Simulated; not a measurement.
# BeSe (F-43m): phonons against volume, part 2 of 4

Wanted: mode Grüneisen parameters of BeSe and a free-energy fit over volumes.

Measurements to reproduce:
- bulk modulus 92 GPa near room temperature (given in “High-Throughput Prediction of Finite-Temperature Properties using the Quasi-Harmonic Approximation”, 2016, arXiv:1603.06924)

DFT PBE, scalar-relativistic, plane waves, PAW.

So far. Step 2 (Probe on a coarse mesh): The start is under 5.4 GPa at this level and looks like an insulator or semiconductor on this mesh. Step 4 (Tight relaxation): The residual pressure is 0.0072 GPa, small enough for phonons.

The database entry behind the starting cell differs from later determinations by our own check (about 1.3 % short), so it need not match the best structure at ambient conditions.

**5. Phonons, V/V0 1**

Phonons at this volume give one point of F(V, T); meshes stay fixed along the series.

File input.yaml:

```yaml
crystal:
  lattice:
    - [0.0, 2.5888345889, 2.5888345889]
    - [2.5888345889, 0.0, 2.5888345889]
    - [2.5888345889, 2.5888345889, 0.0]
  atoms:
    - { symbol: Be, position: [0.0, 0.0, 0.0] }
    - { symbol: Se, position: [0.25, 0.25, 0.25] }
kpoints:
  mp_grid: { grid: [8, 8, 8] }
hamiltonian:
  xc: pbe
scf:
  occupations: { method: fixed }
output:
  eigenvalues: true
phonons:
  method: dfpt
  dielectric: true
  rigid_motions: translations
  qmesh: [4, 4, 4]
  temperatures: { t_max: 1000, t_step: 50 }
  qpath:
    path:
      - [[0.0, 0.0, 0.0], [-0.5, -0.5, 0.0], [-0.375, -0.375, 0.25]]
      - [[-0.375, 0.0, 0.375], [0.0, 0.0, 0.0], [0.0, 0.0, 0.5], [-0.5, -0.25, 0.25], [-0.5, -0.5, 0.0]]
    npoints: 10
```

Launch:

```bash
dft run input.yaml --threads 2 --pin off --max-ram 5120MiB --backend cpu --events-out ev --progress --plain --runs-dir out
```

Numbers of over 12 decimals in the logs are rounded to 6 here.

Output:

```text
Warning: phonons: the dynamical matrix that this run interpolates holds no multipole term above the dipole-dipole one, and a site of this crystal is no centre of inversion, so its interpolated transverse optical and acoustic branches and sound speeds can stay off near Gamma, and the density of states and the thermodynamics with them. What a run solves at a wave vector of phonons.qpoints, Gamma apart, where the deck admits one, is free of this, and under fd what a larger phonons.supercell samples
[...]
Crystal: 2 atoms, lattice volume = 34.701 Å³
Basis set: ecut = 420 eV, 645 PW (Γ), exchange–correlation on 50×50×50 points (8 copies of the dense FFT grid, shifted against one another)
Bands: 13, of which v1, the nominal top of the filled ones, is band 9 counted from 1 (8 counted from 0)
Symmetry: 24 space group operations
k-points: 95 of 512 (irreducible under 4 space group operations, time reversal used)
[...]
SCF iter   1: F=—  HF=-5563.437258 eV  |F-HF|=—  |Δ(HF+E_count)|=         —  Δρ=4.15e-4  dr2=2.00e-5  ethr=1.77e-3  ⟨swp⟩=5.0  Hψ=6517  notcnv=0  defer=172
[...]
SCF iter   9: F=-5563.437277 eV  HF=-5563.437277 eV  |F-HF|=2.73e-12  |Δ(HF+E_count)|=  5.00e-11  Δρ=6.68e-8  dr2=2.54e-12  ethr=1.00e-12  ⟨swp⟩=7.0  Hψ=6743  notcnv=0
SCF 1 converged in 9 iterations: F = -5563.437277 eV  dr2 = 2.54e-12
[...]
DFPT response loops at Γ: preconditioner auto → none (the input reference at scf.mixing.eps_inf says where Resta's filter doesn't serve); β = 0.50; Broyden in place of MSR1
── the response to a field inside a basis, on 8×8×8 k-points: an SCF that follows is theirs, and a resumed run solves both again ──
Bands: 10, of which v1, the nominal top of the filled ones, is band 9 counted from 1 (8 counted from 0)
k-points: 60 of 512 (irreducible under 6 space group operations, time reversal used)
[...]
Eigensolver: Dense (60 Hₖ)
SCF iter   1: F=—  HF=-5563.436348 eV  |F-HF|=—  |Δ(HF+E_count)|=         —  Δρ=7.67e-5  dr2=5.12e-7  ethr=1.00e-1
[...]
SCF iter   3: F=-5563.436349 eV  HF=-5563.436349 eV  |F-HF|=5.59e-8  |Δ(HF+E_count)|=   4.68e-7  Δρ=1.45e-5  dr2=2.43e-8  ethr=8.78e-10
SCF 1 converged in 3 iterations: F = -5563.436349 eV  dr2 = 2.43e-8
[...]
NSCF: frozen V_eff on 29 k-points
[...]
DFPT response loops at q = (0, 0, -0.5) (fractional): preconditioner auto → Resta (q_TF=auto, 2.446 Å⁻¹)  ε∞=4.7 (no band partly filled); β = 1.00, the filter's whole step (`scf.mixing.beta` (0.50) is not read by the response loops at its default; to damp them type it under 1.00, their step now; it binds the ground state too); Broyden in place of MSR1
[...]
SCF converged after 9 iterations
Free energy (F): -5563.437277 eV
[...]
Internal energy: -5563.437277 eV  (E = F + TS)
E sigma→0 (E₀):  -5563.437277 eV
Fermi energy:    6.721959 eV
[...]
--- Band table (eV; the first three rows and the last of 95) ---
  k-point 0: bands = [... 5 lower, -6.9533, 6.7220, 6.7220, 6.7220, 10.9450, 11.7462, 11.7462, 11.7462]
  k-point 1: bands = [... 5 lower, -6.8046, 5.4344, 6.5182, 6.5182, 11.2236, 12.0861, 12.0861, 12.7799]
  k-point 2: bands = [... 5 lower, -6.4012, 3.3891, 6.1157, 6.1157, 11.1478, 12.6242, 12.6242, 14.9338]
  k-point 94: bands = [... 5 lower, -5.1865, 2.3959, 3.0221, 3.5241, 12.8548, 13.7896, 14.1093, 14.6394]
--- Phonons (Γ-DFPT): 2 representative perturbations + reference, on 95 of 512 k-points (Σ response iterations 6) ---
  k mesh reduced under 4 symmetry operations, with k and −k counted as one. Each operation leaves every solved perturbation unchanged. A smaller set is not considered because the run solves the response to a homogeneous field
  ASR residual: 3.024e-5 → 0.000e0 eV/Å²; symmetrization residual: 4.160e-7 eV/Å²
  ASR residual per site (eV/Å²): 1.83e-5 3.02e-5
  Γ frequencies (cm⁻¹): 0.00 0.00 0.00 491.65 491.65 491.65
  ε∞ (high-frequency dielectric tensor):
        6.003098     0.000000    -0.000000
        0.000000     6.003098     0.000000
       -0.000000     0.000000     6.003098
  ε⁰ (static dielectric tensor: ions relaxed, cell fixed):
        7.788763     0.000000    -0.000000
        0.000000     7.788763     0.000000
       -0.000000     0.000000     7.788763
  ε⁰ − ε∞ (ionic part):
        1.785664     0.000000    -0.000000
        0.000000     1.785664     0.000000
       -0.000000     0.000000     1.785664
  softest optical mode at Γ: 491.65 cm⁻¹; the repairs (sum rule, projections) moved no ω² at Γ by more than (0.79 cm⁻¹)²
  Born effective charges Z* (e; rows j = field, columns β = displacement):
    site 0:
         1.56916    0.00000   -0.00000
        -0.00000    1.56916    0.00000
        -0.00000    0.00000    1.56916
    site 1:
        -1.56916   -0.00000    0.00000
         0.00000   -1.56916   -0.00000
         0.00000   -0.00000   -1.56916
  Z* charge neutrality: 1.333e-4 e pre-enforcement
  solved inside a basis spanned on kpoints, on 8×8×8 k-points, its susceptibility summed on 12×12×12: ε∞ is read to err by 1.5e-2, Z* by 1.7e-2 e (field_mesh: kpoints solves on kpoints); Z* is corrected for what the basis lacks
  optical modes at Γ without the LO–TO term, one row a degenerate level:
      ω (cm⁻¹)  modes    IR ((D/Å)²/amu)
        491.65      3            21.0677
  optical modes at Γ + LO–TO along q̂ = [1.0000, 0.0000, 0.0000]:
      ω (cm⁻¹)  modes    IR ((D/Å)²/amu)
        491.65      2            14.0451
        560.02      1             7.0226
  optical modes at Γ + LO–TO along q̂ = [0.0000, 1.0000, 0.0000]:
      ω (cm⁻¹)  modes    IR ((D/Å)²/amu)
        491.65      2            14.0451
        560.02      1             7.0226
  optical modes at Γ + LO–TO along q̂ = [0.0000, 0.0000, 1.0000]:
      ω (cm⁻¹)  modes    IR ((D/Å)²/amu)
        491.65      2            14.0451
        560.02      1             7.0226
--- Phonons (arbitrary-q DFPT): 8 irreducible q on the 4×4×4 mesh ---
  q = [0.0000, 0.0000, 0.0000] (star 1, of the zone-centre solve; hermiticity 1.16e-7, symmetrization 4.21e-13): -0.00 -0.00 0.00 491.65 491.65 491.65
  q = [0.0000, 0.0000, 0.2500] (star 8, 2 solved perturbations on 288 of 512 k-point pairs; hermiticity 4.11e-8, symmetrization 1.61e-12): 77.45 77.45 155.22 480.16 480.16 555.85
[...]
q = [0.0000, 0.2500, 0.2500] (star 6, 4 solved perturbations in 528 linear systems a pass and spin channel, the states on 164 of 512 k-point pairs; hermiticity 9.00e-8, symmetrization 3.15e-13): 106.87 106.87 156.87 460.72 460.72 575.29
[...]
sum rule: each row above includes the acoustic sum rule's correction from the zone centre's row sums; it moved no ω² by more than (0.74 cm⁻¹)²
  mesh force constants: q→R imaginary residual 1.25e-18; ASR residual 3.024e-5 → 0.000e0 eV/Å²; symmetrization residual 7.105e-15 eV/Å²
  interpolated dispersion: 63 rows × 6 modes
  density of states and harmonic sums: on the 24×24×24 q-mesh, interpolated from the force constants of a 4×4×4 supercell (with the dipole–dipole term)
  largest difference from the sums on the solved wave vectors: F 1.07e-2 eV, S 1.47e-5 and C_V 4.00e-6 eV/K
  zero-point energy: 0.118875 eV/cell   skipped modes (ω ≤ 0): 3   left out of the sums: 3.62e-5 of the cell's modes: C_V's classical limit lies that fraction below 3 k_B per atom; for a crystal, a wire or a layer, F and S can be off by more, and a phonons.interpolated_qmesh denser along its periods is the remedy for the sampling
```

It took 2.4 min on 2 threads of Arm Neoverse V2, shared host; peak memory 0.81 GiB; 4 min of CPU time.

Numbers from this step:

- Γ frequencies: 0, 0, 0, 491.6, 491.6, 491.6 cm⁻¹ (negative: imaginary)
- lowest frequency on the path: 0 cm⁻¹
- zero-point energy: 0.1189 eV/cell
- point group: -43m
- highest frequency: 596.6 cm⁻¹
- Debye temperature from the second moment: 679 K

LO-TO term included. The phonon branches at the labelled points (cm⁻¹):

| point | branch 1 | branch 2 | branch 3 | branch 4 | branch 5 | branch 6 |
| --- | --- | --- | --- | --- | --- | --- |
| Γ | 0 | 0 | 0 | 492 | 492 | 560 |
| X | 141 | 141 | 217 | 442 | 442 | 597 |
| U | 135 | 177 | 201 | 449 | 451 | 550 |
| jump to K | 135 | 177 | 201 | 449 | 451 | 550 |
| Γ | 0 | 0 | 0 | 492 | 492 | 560 |
| L | 101 | 101 | 216 | 476 | 476 | 552 |
| W | 162 | 174 | 192 | 443 | 478 | 519 |
| X | 141 | 141 | 217 | 442 | 442 | 597 |

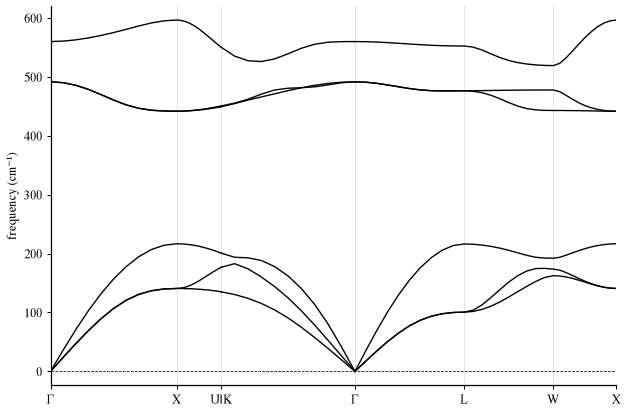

Phonon branches along the path.

The phonon density of states has structure finer than the step of the table below, so its rows give means over 50 cm⁻¹, whole bins alone (the curve runs from 2.5 to 598 cm⁻¹). Peaks (cm⁻¹: height): 137.5: 0.0338, 197.5: 0.0413, 477.5: 0.0883, 532.5: 0.0227.

Tetrahedra on 24 24 24, mean over bins of 5 cm⁻¹. Table of phonon density of states by wavenumber; means over each step:

| wavenumber (cm⁻¹) | phonon density of states (1/cm⁻¹/cell) |
| --- | --- |
| 50 | 0.00215 |
| 100 | 0.0162 |
| 150 | 0.0246 |
| 200 | 0.0169 |
| 250 | 0 |
| 300 | 0 |
| 350 | 0 |
| 400 | 0 |
| 450 | 0.0289 |
| 500 | 0.0123 |
| 550 | 0.0175 |

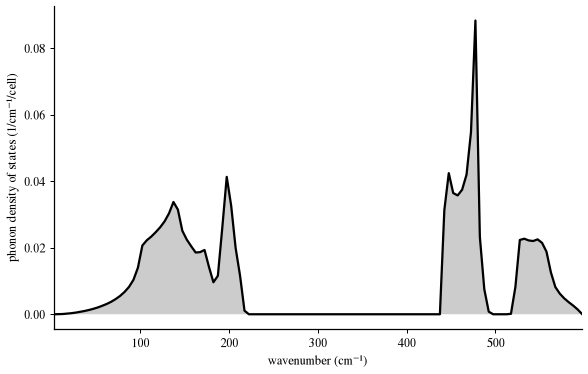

Phonon density of states, plotted against wavenumber.

Harmonic. Thermo, by row:

| T (K) | F_vib (meV/atom) | S (J/mol-atom/K) | C_V (J/mol-atom/K) |
| --- | --- | --- | --- |
| 0 | 59.44 | 0 | 0 |
| 50 | 59.24 | 1.49 | 3.794 |
| 100 | 57.34 | 5.953 | 9.224 |
| 150 | 53.08 | 10.45 | 13.09 |
| 200 | 46.56 | 14.66 | 16.15 |
| 250 | 37.95 | 18.51 | 18.37 |
| 300 | 27.44 | 22.01 | 19.93 |
| 350 | 15.2 | 25.17 | 21.03 |
| 400 | 1.4 | 28.03 | 21.82 |
| 450 | -13.81 | 30.64 | 22.41 |
| 500 | -30.31 | 33.02 | 22.85 |
| 550 | -48 | 35.22 | 23.18 |
| 600 | -66.78 | 37.24 | 23.45 |
| 650 | -86.57 | 39.13 | 23.66 |
| 700 | -107.3 | 40.89 | 23.82 |
| 750 | -128.9 | 42.54 | 23.96 |
| 800 | -151.4 | 44.09 | 24.08 |
| 850 | -174.6 | 45.55 | 24.17 |
| 900 | -198.6 | 46.93 | 24.25 |
| 950 | -223.2 | 48.25 | 24.32 |
| 1000 | -248.6 | 49.5 | 24.38 |

The modes has structure finer than the step of the table below, so its rows give means over 50 cm⁻¹, whole bins alone (the curve runs from -10 to 624 cm⁻¹). Peaks (cm⁻¹: height): Be 476.5: 0.0574, 536.3: 0.0216; Se 137.6: 0.0296, 197.4: 0.0334, 476.5: 0.00466.

Phonopy on the run's constants, 19x19x19 mesh, Gaussian sigma 4.5 cm⁻¹. The modes by wavenumber; means over each step; values in 1/cm⁻¹/cell:

| wavenumber (cm⁻¹) | Be | Se |
| --- | --- | --- |
| 50 | 2.1e-4 | 0.00199 |
| 100 | 0.00134 | 0.0149 |
| 150 | 0.00161 | 0.0228 |
| 200 | 3.3e-4 | 0.0167 |
| 250 | 0 | 1.2e-5 |
| 300 | 0 | 0 |
| 350 | 0 | 0 |
| 400 | 2.4e-7 | 0 |
| 450 | 0.0267 | 0.00215 |
| 500 | 0.0118 | 9.0e-4 |
| 550 | 0.0167 | 4.3e-4 |

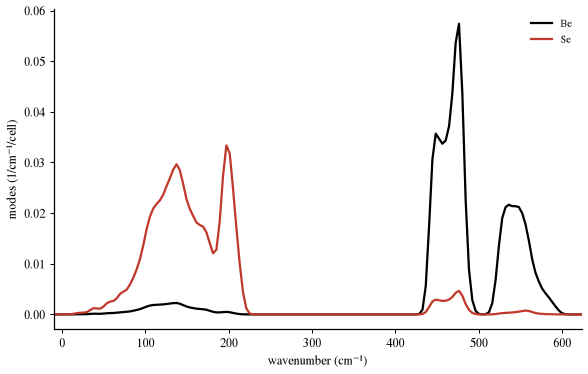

Modes, plotted against wavenumber.

Born charge (rows field, columns displacement) (e), principal values of the symmetric part by kind of site:

| atom | atoms with these values | low | middle | high | mean |
| --- | --- | --- | --- | --- | --- |
| Be1 | 1 | 1.57 | 1.57 | 1.57 | 1.57 |
| Se2 | 1 | -1.57 | -1.57 | -1.57 | -1.57 |

In full for Se2:

```
-1.57  0.00  0.00
 0.00 -1.57  0.00
 0.00  0.00 -1.57
```

ε∞:

```
6.00 0.00 0.00
0.00 6.00 0.00
0.00 0.00 6.00
```

No LO-TO term. The modes at Γ (shares of kinetic energy by element, %):

| mode | frequency (cm⁻¹) | symmetry | Be % | Se % |
| --- | --- | --- | --- | --- |
| 1 | 0.0 | T2 | 10 | 90 |
| 2 | 0.0 | T2 | 10 | 90 |
| 3 | 0.0 | T2 | 10 | 90 |
| 4 | 491.7 | T2 | 90 | 10 |
| 5 | 491.7 | T2 | 90 | 10 |
| 6 | 491.7 | T2 | 90 | 10 |

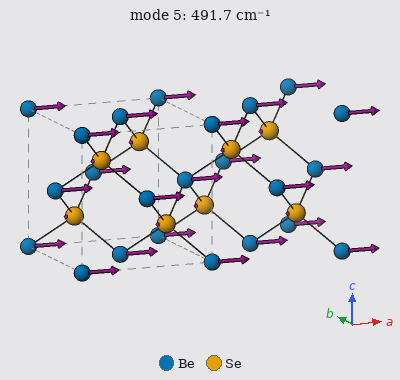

Displacement patterns of mode 5 at Γ; arrows are exaggerated. Bonds to atoms that aren't drawn are left out. 2×1×1 conventional cells are drawn. Some periodic images of atoms are drawn too.

No mode is imaginary beyond numerical noise at the solved wavevectors.

**6. Single point at a scaled cell, V/V0 1.015**

Symmetry fixes every atom, so a single point at the scaled cell gives the energy and pressure of this member.

The cell differs from the one that the last finished run ended in (a 3.661 → 3.679 Å, b 3.661 → 3.679 Å, c 3.661 → 3.679 Å).

input.yaml, the sections that differ from step 5:

```yaml
crystal:
  lattice:
    - [0.0, 2.601714575, 2.601714575]
    - [2.601714575, 0.0, 2.601714575]
    - [2.601714575, 2.601714575, 0.0]
  atoms:
    - { symbol: Be, position: [0.0, 0.0, 0.0] }
    - { symbol: Se, position: [0.25, 0.25, 0.25] }
output:
  forces: true
  stress: true
  eigenvalues: true
# kpoints, hamiltonian, scf: as in step 5
# phonons: removed
```

Output:

```text
[...]
Crystal: 2 atoms, lattice volume = 35.222 Å³
Basis set: ecut = 420 eV, 701 PW (Γ), exchange–correlation on 50×50×50 points (8 copies of the dense FFT grid, shifted against one another)
Bands: 13, of which v1, the nominal top of the filled ones, is band 9 counted from 1 (8 counted from 0)
Symmetry: 24 space group operations
[...]
k-points: 29 of 512 (time reversal used)
[...]
SCF iter   1: F=—  HF=-5563.435420 eV  |F-HF|=—  |Δ(HF+E_count)|=         —  Δρ=4.39e-4  dr2=3.34e-5  ethr=1.77e-3  ⟨swp⟩=4.9  Hψ=1985  notcnv=0  defer=48
[...]
SCF iter   6: F=-5563.435513 eV  HF=-5563.435513 eV  |F-HF|=8.04e-10  |Δ(HF+E_count)|=   2.78e-8  Δρ=1.01e-6  dr2=1.31e-10  ethr=6.20e-11  ⟨swp⟩=5.0  Hψ=1801  notcnv=0
SCF 1 converged in 6 iterations: F = -5563.435513 eV  dr2 = 1.31e-10
[...]
SCF converged after 6 iterations
Free energy (F): -5563.435513 eV
[...]
Internal energy: -5563.435513 eV  (E = F + TS)
E sigma→0 (E₀):  -5563.435513 eV
Fermi energy:    6.532530 eV
[...]
--- Stress (GPa, compression-positive) ---
       -1.079911       0.000000      -0.000000
       -0.000000      -1.079911       0.000000
       -0.000000       0.000000      -1.079911
  P = ⅓ Tr σ = -1.0799 GPa (-10.799 kbar)
--- Band table (eV; the first three rows and the last of 29) ---
  k-point 0: bands = [... 5 lower, -7.0499, 6.5325, 6.5325, 6.5325, 10.6479, 11.5571, 11.5571, 11.5571]
  k-point 1: bands = [... 5 lower, -6.9046, 5.2623, 6.3338, 6.3338, 10.9735, 11.8903, 11.8903, 12.5250]
  k-point 2: bands = [... 5 lower, -6.5113, 3.2492, 5.9399, 5.9399, 10.9094, 12.4218, 12.4218, 14.6453]
  k-point 28: bands = [... 5 lower, -5.3341, 2.2653, 2.9085, 3.4029, 12.6498, 13.5477, 13.9172, 14.3636]
```

It took 1.1 s on 2 threads; peak memory 0.27 GiB.

Numbers from this step:

- pressure: -1.080 GPa
- gap on the k-mesh: 2.705 eV
- volume per atom: 17.61 Å³

At this level the gap is 2.70 eV on the k-mesh of the self-consistent run, which can miss the band edges.

**7. Phonons, V/V0 1.015**

Phonons at this volume give one point of F(V, T); meshes stay fixed along the series.

input.yaml, the sections that differ from step 6:

```yaml
output:
  eigenvalues: true
phonons:
  method: dfpt
  dielectric: true
  rigid_motions: translations
  qmesh: [4, 4, 4]
  temperatures: { t_max: 1000, t_step: 50 }
  qpath:
    path:
      - [[0.0, 0.0, 0.0], [-0.5, -0.5, 0.0], [-0.375, -0.375, 0.25]]
      - [[-0.375, 0.0, 0.375], [0.0, 0.0, 0.0], [0.0, 0.0, 0.5], [-0.5, -0.25, 0.25], [-0.5, -0.5, 0.0]]
    npoints: 10
# crystal, kpoints, hamiltonian, scf: as in step 6
```

Output:

```text
[...]
Crystal: 2 atoms, lattice volume = 35.222 Å³
Basis set: ecut = 420 eV, 701 PW (Γ), exchange–correlation on 50×50×50 points (8 copies of the dense FFT grid, shifted against one another)
Bands: 13, of which v1, the nominal top of the filled ones, is band 9 counted from 1 (8 counted from 0)
Symmetry: 24 space group operations
k-points: 95 of 512 (irreducible under 4 space group operations, time reversal used)
[...]
optical modes at Γ + LO–TO along q̂ = [0.0000, 1.0000, 0.0000]:
      ω (cm⁻¹)  modes    IR ((D/Å)²/amu)
        481.36      2            14.4180
        551.92      1             7.2090
  optical modes at Γ + LO–TO along q̂ = [0.0000, 0.0000, 1.0000]:
      ω (cm⁻¹)  modes    IR ((D/Å)²/amu)
        481.36      2            14.4180
        551.92      1             7.2090
--- Phonons (arbitrary-q DFPT): 8 irreducible q on the 4×4×4 mesh ---
[...]
interpolated dispersion: 63 rows × 6 modes
[...]
[key lines of the parts left out:]
SCF converged after 7 iterations
Free energy (F): -5563.435513 eV
Fermi energy:    6.532536 eV
```

Elapsed: 2.4 min, on 2 threads; peak memory 0.81 GiB; 4.2 min of CPU time.

LO-TO term included. The phonon branches at the labelled points (cm⁻¹):

| point | branch 1 | branch 2 | branch 3 | branch 4 | branch 5 | branch 6 |
| --- | --- | --- | --- | --- | --- | --- |
| Γ | 0 | 0 | 0 | 481 | 481 | 552 |
| X | 141 | 141 | 213 | 429 | 429 | 588 |
| U | 135 | 176 | 198 | 437 | 439 | 542 |
| jump to K | 135 | 176 | 198 | 437 | 439 | 542 |
| Γ | 0 | 0 | 0 | 481 | 481 | 552 |
| L | 101 | 101 | 213 | 465 | 465 | 543 |
| W | 162 | 173 | 189 | 431 | 466 | 511 |
| X | 141 | 141 | 213 | 429 | 429 | 588 |

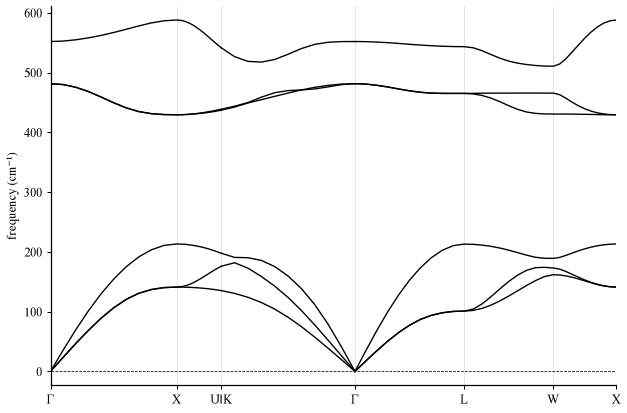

Phonon branches along the path.

No mode is imaginary beyond numerical noise at the solved wavevectors. The highest zone-centre mode (no LO–TO term) moved by -2.1 % for a volume change of +1.5 %.

**8. A cell at another volume, V/V0 0.985**

Symmetry fixes every atom, so a single point at the scaled cell gives the energy and pressure of this member.

The cell differs from the one that the last finished run ended in (a 3.679 → 3.643 Å, b 3.679 → 3.643 Å, c 3.679 → 3.643 Å).

input.yaml, the sections that differ from step 7:

```yaml
crystal:
  lattice:
    - [0.0, 2.5758251503, 2.5758251503]
    - [2.5758251503, 0.0, 2.5758251503]
    - [2.5758251503, 2.5758251503, 0.0]
  atoms:
    - { symbol: Be, position: [0.0, 0.0, 0.0] }
    - { symbol: Se, position: [0.25, 0.25, 0.25] }
output:
  forces: true
  stress: true
  eigenvalues: true
  write_density: true
  write_potential: true
  elf: true
  volumetric_format: npy
# kpoints, hamiltonian, scf: as in step 7
# phonons: removed
```

Output:

```text
[...]
Crystal: 2 atoms, lattice volume = 34.181 Å³
Basis set: ecut = 420 eV, 645 PW (Γ), exchange–correlation on 50×50×50 points (8 copies of the dense FFT grid, shifted against one another)
Bands: 13, of which v1, the nominal top of the filled ones, is band 9 counted from 1 (8 counted from 0)
Symmetry: 24 space group operations
[...]
k-points: 29 of 512 (time reversal used)
[...]
--- Band table (eV; the first three rows and the last of 29) ---
  k-point 0: bands = [... 5 lower, -6.8544, 6.9172, 6.9172, 6.9172, 11.2511, 11.9403, 11.9403, 11.9403]
  k-point 1: bands = [... 5 lower, -6.7022, 5.6117, 6.7082, 6.7082, 11.4776, 12.2872, 12.2872, 13.0457]
  k-point 2: bands = [... 5 lower, -6.2884, 3.5332, 6.2969, 6.2969, 11.3924, 12.8323, 12.8323, 15.2308]
  k-point 28: bands = [... 5 lower, -5.0346, 2.5306, 3.1390, 3.6487, 13.0657, 14.0380, 14.3066, 14.9221]
[key lines of the parts left out:]
SCF converged after 6 iterations
Free energy (F): -5563.435377 eV
Fermi energy:    6.917179 eV
P = ⅓ Tr σ = 1.1776 GPa (11.776 kbar)
```

Elapsed: 1.4 s, on 2 threads; peak memory 0.28 GiB; 1.9 s of CPU time.

The run ends at a pressure of 1.18 GPa.

(Part 2 of 4 ends here.)

[Logs are printed without paths, hosts, clocks, repeated set-up lines and the standing remarks that a program may print on its own settings, such as how far it seeks lower states.]

[Hosts, paths, dates, database ids (printed as entryN), source tags and the programs' standing remarks are cut or masked in the printed files.]

[A step with changed settings may run another functional than the one named; its input shows which.]

[Of the runs on displaced cells, only some may be shown.]
